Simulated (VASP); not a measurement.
# Ta: density of states

Ta (space group Im3̄m, No. 229), a = 3.294 Å. An r²SCAN calculation by VASP (12 × 12 × 12 k-points). Zero is the Fermi level.

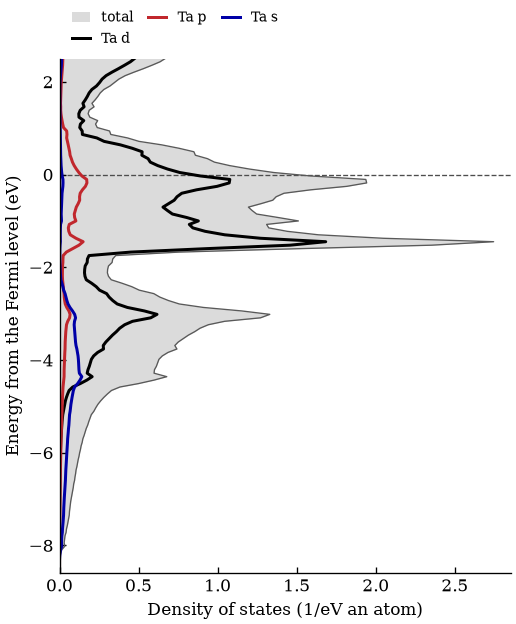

The density of states at the Fermi level is 1.5 per eV and atom; within 0.3 eV of it the states are mostly Ta d (about 55 %). The filled states reach without a break from zero down to about −8.1 eV and hold 5 electrons an atom; taken together they are mainly Ta d (about 50 %). The run's other 6 electrons an atom lie deeper. The curves by orbital and the shares of the total count only what lies inside spheres round the atoms; the rest lies between them. No spin–orbit coupling is included, which for Ta changes the states noticeably.

Cost of the run (VASP, SCF and DOS, r2SCAN, Ta, 1 atom, k-mesh 12×12×12, cutoff 400 eV): 74 s of wall time on 2 MPI ranks of AMD EPYC 7R43 (Zen 3), shared host.
